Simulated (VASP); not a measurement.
# Driving VASP from ASE on BAs, part 2 of 3

Do ASE scripts that read BAs from different structure formats give one answer, and do several routes find one equilibrium volume? All runs use LDA. Left out of this account: 2 further runs (self-consistent run: it stopped with no message; fields: a reference on another mesh). The start is a cell from a database of measured crystal structures.

VASP 6.6.1; LDA; plane waves and PAW (B, As).

So far. Step 2 (Total energy, forces and stress (LDA, through ASE)): The pressure is -3.08 GPa and the largest force 0.000 eV/Å, so the cell is not at a minimum at these settings. Step 3 (A single point (LDA, through ASE)): The energy lies -0.43 meV an atom from the first script, since this cell and mesh sample the zone at other points.

## (4) Full relaxation (LDA, through ASE)

System of this step: BAs. It takes space group F-43m (No. 216, cubic). Conventional cell: a = 4.777 Å, b = 4.777 Å, c = 4.777 Å, α = 90.00°, β = 90.00°, γ = 90.00°. Nearest to B lie 4 As at 2.07 Å. Nearest to As lie 4 B at 2.07 Å. Farther neighbours are not listed.

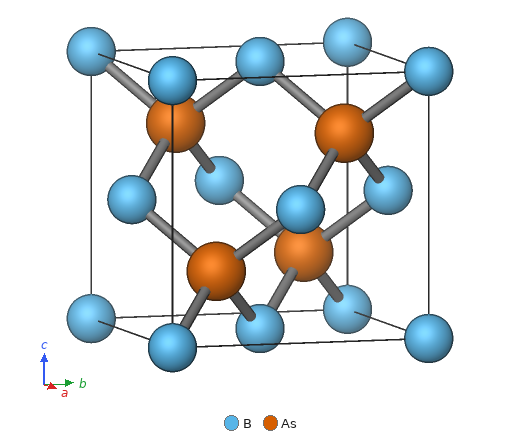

The cell of this step (boron blue, arsenic orange). Bonds to atoms that aren't drawn are left out. Some periodic images of atoms are drawn too.

Properties are meant for the cell that this level of theory prefers, so cell and atoms are relaxed first (ISIF = 3) until forces and stress are small; EDIFFG sets the threshold.

The input, run.py:

```python
import numpy as np
from ase.calculators.vasp import Vasp
from ase import Atoms

atoms = Atoms(['B', 'As'],
              cell=[[0.0, 2.3885, 2.3885], [2.3885, 0.0, 2.3885], [2.3885, 2.3885, 0.0]],
              scaled_positions=[[0.0, 0.0, 0.0], [0.25, 0.25, 0.25]],
              pbc=True)

calc = Vasp(
    xc='lda',
    pp='LDA',
    prec='Accurate',
    encut=420,
    ediff=1e-06,
    nelm=100,
    ismear=-1,
    sigma=0.05,
    lreal=False,
    algo='Normal',
    nbands=10,
    lorbit=11,
    lwave=False,
    lcharg=False,
    kpar=2,
    ibrion=2,
    nsw=60,
    isif=3,
    ediffg=-0.01,
    pp_version='64',
    setups={'B': '', 'As': ''},
    kpts=(9, 9, 9),
    gamma=True,
    txt='vasp.out',
)
atoms.calc = calc

print("energy (eV):", round(atoms.get_potential_energy(), 6))
print("Fermi level (eV):", round(calc.get_fermi_level(), 4))
print("forces (eV/A):")
print(np.round(atoms.get_forces(), 4))
print("stress (GPa, Voigt, tension positive):", np.round(atoms.get_stress() * 160.21766, 3))
print("cell (A, degrees):", np.round(atoms.cell.cellpar(), 4))
print("volume (A^3):", round(atoms.get_volume(), 4))
print("positions:")
print(np.round(atoms.get_scaled_positions(), 5))
```

Potentials, in the order of the species: B and As (LDA family, release 64).

Run with:

```bash
> export ASE_VASP_COMMAND="mpirun -np 2 vasp_std"
> python run.py
```

The program printed:

```text
energy (eV): -12.925466
Fermi level (eV): 6.9556
forces (eV/A):
[[ 0.  0.  0.]
 [-0. -0. -0.]]
stress (GPa, Voigt, tension positive): [ 0.007  0.007  0.007 -0.    -0.     0.   ]
cell (A, degrees): [ 3.3534  3.3534  3.3534 60.     60.     60.    ]
volume (A^3): 26.6659
positions:
[[0.   0.   0.  ]
 [0.25 0.25 0.25]]
```

The job ended after 5.4 s (2 MPI ranks of AMD EPYC 9R45, shared host; peak memory 0.22 GiB; 9 s of CPU time).

The INCAR that ASE wrote:

```
ENCUT = 420.000000
SIGMA = 0.050000
EDIFF = 1.00e-06
EDIFFG = -1.00e-02
ALGO = Normal
PREC = Accurate
IBRION = 2
ISIF = 3
ISMEAR = -1
KPAR = 2
LORBIT = 11
NBANDS = 10
NELM = 100
NSW = 60
LCHARG = .FALSE.
LWAVE = .FALSE.
LREAL = .FALSE.
```

The KPOINTS that ASE wrote:

```
KPOINTS created by Atomic Simulation Environment
0
Gamma
9 9 9
0 0 0
```

vasp.out:

```text
[... set-up lines as in an earlier step ...]
 entering main loop
       N       E                     dE             d eps       ncg     rms          rms(c)
[... 12 cycles as in an earlier step ...]
   1 F= -.12919719E+02 E0= -.12919719E+02  d E =-.129197E+02
 curvature:   0.00 expect dE= 0.000E+00 dE for cont linesearch  0.000E+00
 trial: gam= 0.00000 g(F)=  0.511E-47 g(S)=  0.198E-01 ort = 0.000E+00 (trialstep = 0.100E+01)
 search vector abs. value=  0.198E-01
 bond charge predicted
       N       E                     dE             d eps       ncg     rms          rms(c)
DAV:   1    -0.129366889156E+02   -0.16969E-01   -0.41119E-01   778   0.407E+00    0.646E-01
DAV:   2    -0.129258501840E+02    0.10839E-01   -0.17459E-02   750   0.697E-01    0.324E-01
DAV:   3    -0.129223802146E+02    0.34700E-02   -0.71060E-03   776   0.398E-01    0.110E-01
DAV:   4    -0.129221751940E+02    0.20502E-03   -0.29494E-04   798   0.995E-02    0.723E-02
DAV:   5    -0.129221515679E+02    0.23626E-04   -0.30329E-05   842   0.319E-02    0.326E-02
DAV:   6    -0.129221507774E+02    0.79052E-06   -0.18822E-06   718   0.783E-03
   2 F= -.12922151E+02 E0= -.12922151E+02  d E =-.243148E-02
 trial-energy change:   -0.002431  1 .order   -0.002176   -0.019839    0.015487
 step:   0.5722(harm=  0.5616)  dis= 0.00000  next Energy=   -12.925443 (dE=-0.572E-02)
 bond charge predicted
       N       E                     dE             d eps       ncg     rms          rms(c)
DAV:   1    -0.129281313562E+02   -0.59798E-02   -0.74327E-02   778   0.171E+00    0.273E-01
DAV:   2    -0.129261366079E+02    0.19947E-02   -0.33555E-03   740   0.302E-01    0.137E-01
DAV:   3    -0.129255119928E+02    0.62462E-03   -0.12542E-03   780   0.168E-01    0.423E-02
DAV:   4    -0.129254705936E+02    0.41399E-04   -0.58993E-05   812   0.440E-02    0.284E-02
DAV:   5    -0.129254667039E+02    0.38897E-05   -0.48978E-06   842   0.129E-02    0.131E-02
DAV:   6    -0.129254665594E+02    0.14451E-06   -0.31075E-07   392   0.321E-03
   3 F= -.12925467E+02 E0= -.12925466E+02  d E =-.574726E-02
 curvature:  -0.28 expect dE=-0.246E-07 dE for cont linesearch -0.246E-07
 trial: gam=-0.00210 g(F)=  0.236E-46 g(S)=  0.876E-07 ort = 0.417E-04 (trialstep = 0.914E+00)
 search vector abs. value=  0.100E-09
 reached required accuracy - stopping structural energy minimisation
```

From OUTCAR (step 4):

```text
The static configuration has the point symmetry T_d .

 Found     35 irreducible k-points:

   NELECT =       8.0000    total number of electrons

 E-fermi :   6.9556

 k-point     1 :       0.0000    0.0000    0.0000
  band No.  band energies     occupation
      1      -9.1706      2.00000
      2       6.4052      1.99997
      3       6.4052      1.99997
      4       6.4052      1.99997
      5       9.6826      0.00000
      6       9.6826      0.00000
      7       9.6826      0.00000
      8      11.3775      0.00000
      9      15.8717      0.00000
    ...

 k-point     2 :       0.1111    0.0000    0.0000
  band No.  band energies     occupation
      1      -8.9646      2.00000
      2       4.7525      2.00000
      3       6.0355      2.00000
      4       6.0355      2.00000
      5       9.8644      0.00000
      6      10.1672      0.00000
      7      10.1672      0.00000
      8      12.3529      0.00000
      9      16.6668      0.00000
    ...

  Total       -0.0011003     -0.0011003     -0.0011003     -0.0000000      0.0000000      0.0000000
  in kB       -0.0661087     -0.0661087     -0.0661087     -0.0000000      0.0000000      0.0000000
  external PRESSURE =      -0.0661087 kB  Pullay stress =       0.0000000 kB

  energy-cutoff  :      420.00
  volume of cell :       26.67
      direct lattice vectors                 reciprocal lattice vectors
     0.000000000  2.371238071  2.371238071    -0.210860312  0.210860312  0.210860312
     2.371238071  0.000000000  2.371238071     0.210860312 -0.210860312  0.210860312
     2.371238071  2.371238071 -0.000000000     0.210860312  0.210860312 -0.210860312

 POSITION                                       TOTAL-FORCE (eV/Angst)
 -----------------------------------------------------------------------------------
      0.00000      0.00000      0.00000         0.000000      0.000000      0.000000
      1.18562      1.18562      1.18562        -0.000000     -0.000000     -0.000000
 -----------------------------------------------------------------------------------
    total drift:                                0.000000      0.000000      0.000000

  FREE ENERGIE OF THE ION-ELECTRON SYSTEM (eV)
  ---------------------------------------------------
  free  energy   TOTEN  =       -12.9254665594 eV

  energy  without entropy=      -12.9254663860  energy(sigma->0) =      -12.92546647

 reached required accuracy - stopping structural energy minimisation

 total charge
# of ion       s       p       d       tot
------------------------------------------
    1        0.654   1.204   0.000   1.858
    2        1.178   1.693   0.091   2.962
--------------------------------------------------
tot          1.832   2.897   0.091   4.819

[... 7 parts as in an earlier step ...]

[... 5 further parts left out ...]
```

CONTCAR:

```
B  As
   1.00000000000000
     0.0000000000000000    2.3712380711402141    2.3712380711402141
     2.3712380711402141    0.0000000000000000    2.3712380711402141
     2.3712380711402141    2.3712380711402141   -0.0000000000000000
  B               As
     1     1
Direct
     0.0000000000000000    0.0000000000000000    0.0000000000000000
     0.2500000000000000    0.2500000000000000    0.2500000000000000
```

The run keeps the 24 symmetry operations of its start, so it cannot find a distortion of lower symmetry.

Relaxation path:

| step | energy less that of the first step (eV) | largest force (eV/Å) | pressure (GPa) | volume (Å³) |
| --- | --- | --- | --- | --- |
| 1 | 0.0000 | 0.0000 | -3.08 | 27.25 |
| 2 | -0.0024 | 0.0000 | 2.50 | 26.23 |
| 3 | -0.0057 | 0.0000 | -0.01 | 26.67 |

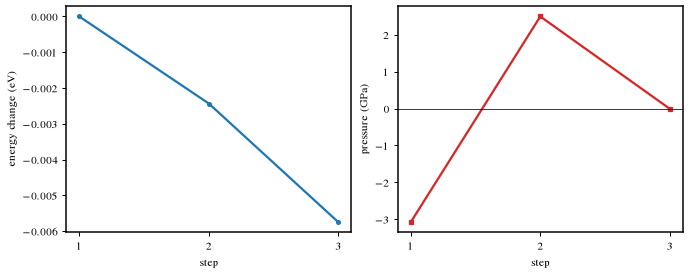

Energy and pressure along the relaxation.

| conventional cell, symmetrised | before | after | change |
| --- | --- | --- | --- |
| a (Å) | 4.777 | 4.742 | -0.7 % |
| b (Å) | 4.777 | 4.742 | -0.7 % |
| c (Å) | 4.777 | 4.742 | -0.7 % |
| volume (Å³/atom) | 13.63 | 13.33 | -2.2 % |

The relaxed structure:

```xyz
2
Lattice="0.0000 2.3712 2.3712 2.3712 0.0000 2.3712 2.3712 2.3712 0.0000" Properties=species:S:1:pos:R:3 pbc="T T T"
B     0.0000    0.0000    0.0000
As    1.1856    1.1856    1.1856
```

This step gave:

| Item | Value |
| --- | --- |
| electrons | 8 |
| bands | 10 |
| irreducible k-points | 35 |
| free energy (TOTEN) | -12.93 eV |
| Fermi energy | 6.956 eV |
| pressure | -0.006611 GPa |
| conduction bottom at k | 0.4444, 0.4444, 0 |
| SCF cycles over all ionic steps | 24 |
| gap on the k-mesh | 1.148 eV |
| least direct gap on the k-mesh | 3.277 eV |

It ends with forces that vanish by symmetry and a pressure of -0.01 GPa.

## (5) Equation of state by an ASE loop (LDA)

An ASE loop scales the volume and fits the energies, which gives the bulk modulus from energies alone.

The input, run.py:

```python
import numpy as np
from ase.calculators.vasp import Vasp
from ase.io import read
from ase.eos import EquationOfState
from ase.units import GPa

atoms = read('BAs.cif')

calc = Vasp(
    xc='lda',
    pp='LDA',
    prec='Accurate',
    encut=420,
    ediff=1e-06,
    nelm=100,
    ismear=-1,
    sigma=0.05,
    lreal=False,
    algo='Normal',
    nbands=10,
    lorbit=11,
    lwave=False,
    lcharg=False,
    kpar=2,
    isif=2,
    pp_version='64',
    setups={'B': '', 'As': ''},
    kpts=(9, 9, 9),
    gamma=True,
    txt='vasp.out',
)
atoms.calc = calc

cell, volumes, energies = atoms.get_cell(), [], []
for x in [0.94, 0.96, 0.98, 1.0, 1.02, 1.04, 1.06]:
    atoms.set_cell(cell * x ** (1 / 3), scale_atoms=True)
    volumes.append(atoms.get_volume())
    energies.append(atoms.get_potential_energy())
    print(f"{x:.2f}  V = {volumes[-1]:.4f} A^3  E = {energies[-1]:.6f} eV")
v0, e0, b0 = EquationOfState(volumes, energies, eos="birchmurnaghan").fit()
print(f"V0 = {v0:.4f} A^3  E0 = {e0:.6f} eV  B0 = {b0 / GPa:.2f} GPa")
```

The input, BAs.cif:

```cif
data_BAs
_cell_length_a 3.37784909
_cell_length_b 3.37784909
_cell_length_c 3.37784909
_cell_angle_alpha 60.00000000
_cell_angle_beta 60.00000000
_cell_angle_gamma 60.00000000
_space_group_name_H-M_alt 'P1'
_space_group_name_Hall 'P 1'
_space_group_IT_number 1
loop_
_space_group_symop_operation_xyz
'x,y,z'
loop_
_atom_site_label
_atom_site_type_symbol
_atom_site_symmetry_multiplicity
_atom_site_Wyckoff_symbol
_atom_site_fract_x
_atom_site_fract_y
_atom_site_fract_z
_atom_site_occupancy
B1 B 1 a 0.0000000000 0.0000000000 0.0000000000 1
As1 As 1 a 0.2500000000 0.2500000000 0.2500000000 1
```

The program printed:

```text
0.94  V = 25.6173 A^3  E = -12.904889 eV
0.96  V = 26.1624 A^3  E = -12.920763 eV
0.98  V = 26.7074 A^3  E = -12.925340 eV
1.00  V = 27.2525 A^3  E = -12.919719 eV
1.02  V = 27.7975 A^3  E = -12.904925 eV
1.04  V = 28.3426 A^3  E = -12.881860 eV
1.06  V = 28.8876 A^3  E = -12.851357 eV
V0 = 26.6699 A^3  E0 = -12.925360 eV  B0 = 147.43 GPa
```

Run time: 19 s. Hardware: 2 MPI ranks; peak memory 0.2 GiB; 31 s of CPU time.

ASE turned this into the INCAR:

```
ENCUT = 420.000000
SIGMA = 0.050000
EDIFF = 1.00e-06
ALGO = Normal
PREC = Accurate
ISIF = 2
ISMEAR = -1
KPAR = 2
LORBIT = 11
NBANDS = 10
NELM = 100
LCHARG = .FALSE.
LWAVE = .FALSE.
LREAL = .FALSE.
```

The KPOINTS that ASE wrote:

```
KPOINTS created by Atomic Simulation Environment
0
Gamma
9 9 9
0 0 0
```

VASP's own log, vasp.out (the last of its runs):

```text
[banner, memory and clock lines left out]
running    2 mpi-ranks, on    1 nodes
 distrk:  each k-point on    1 cores,    2 groups
 distr:  one band on    1 cores,    1 groups

 POSCAR found type information on POSCAR B As
 POSCAR found :  2 types and       2 ions
 LDA part: xc-table for (Slater(with rela. corr.)+CA(PZ))
 , standard interpolation
 POSCAR, INCAR and KPOINTS ok, starting setup
 FFT: planning ... GRIDC
 FFT: planning ... GRID_SOFT
 FFT: planning ... GRID
 WAVECAR not read
 WARNING: random wavefunctions but no delay for mixing, default for NELMDL
 entering main loop
       N       E                     dE             d eps       ncg     rms          rms(c)
DAV:   1     0.792138555471E+01    0.79214E+01   -0.32735E+03   700   0.589E+02
DAV:   2    -0.129261133596E+02   -0.20847E+02   -0.20110E+02   976   0.957E+01
DAV:   3    -0.134568286752E+02   -0.53072E+00   -0.52968E+00   806   0.155E+01
DAV:   4    -0.134584669377E+02   -0.16383E-02   -0.16382E-02   876   0.993E-01
DAV:   5    -0.134584700359E+02   -0.30983E-05   -0.30982E-05   824   0.413E-02    0.460E+00
DAV:   6    -0.129289191834E+02    0.52955E+00   -0.15517E+00   758   0.517E+00    0.219E+00
DAV:   7    -0.128635940893E+02    0.65325E-01   -0.15043E-01   850   0.210E+00    0.852E-01
DAV:   8    -0.128513304031E+02    0.12264E-01   -0.22538E-02   772   0.816E-01    0.940E-02
DAV:   9    -0.128513474531E+02   -0.17050E-04   -0.71258E-04   818   0.171E-01    0.515E-02
DAV:  10    -0.128513563024E+02   -0.88493E-05   -0.85911E-05   754   0.550E-02    0.129E-02
DAV:  11    -0.128513577031E+02   -0.14007E-05   -0.13632E-06   824   0.882E-03    0.110E-02
DAV:  12    -0.128513575193E+02    0.18381E-06   -0.90237E-07   432   0.417E-03
   1 F= -.12851358E+02 E0= -.12851357E+02  d E =-.928853E-07
```

(Continued in part 3 of 3.)

[Lines on the potential files, build, host, timing and source positions are cut from VASP's logs without a mark.]

[Logs are printed without paths, hosts, clocks, repeated set-up lines and the standing remarks that a program may print on its own settings, such as how far it seeks lower states.]

[Hosts, paths, dates, database ids (printed as entryN), source tags and the programs' standing remarks are cut or masked in the printed files.]

[A measured line is paired with the nearest computed mode of its activity, which favours agreement.]

[In band tables of VASP the shares of atoms and orbitals are scaled to a sum of 1 inside the atoms' spheres.]
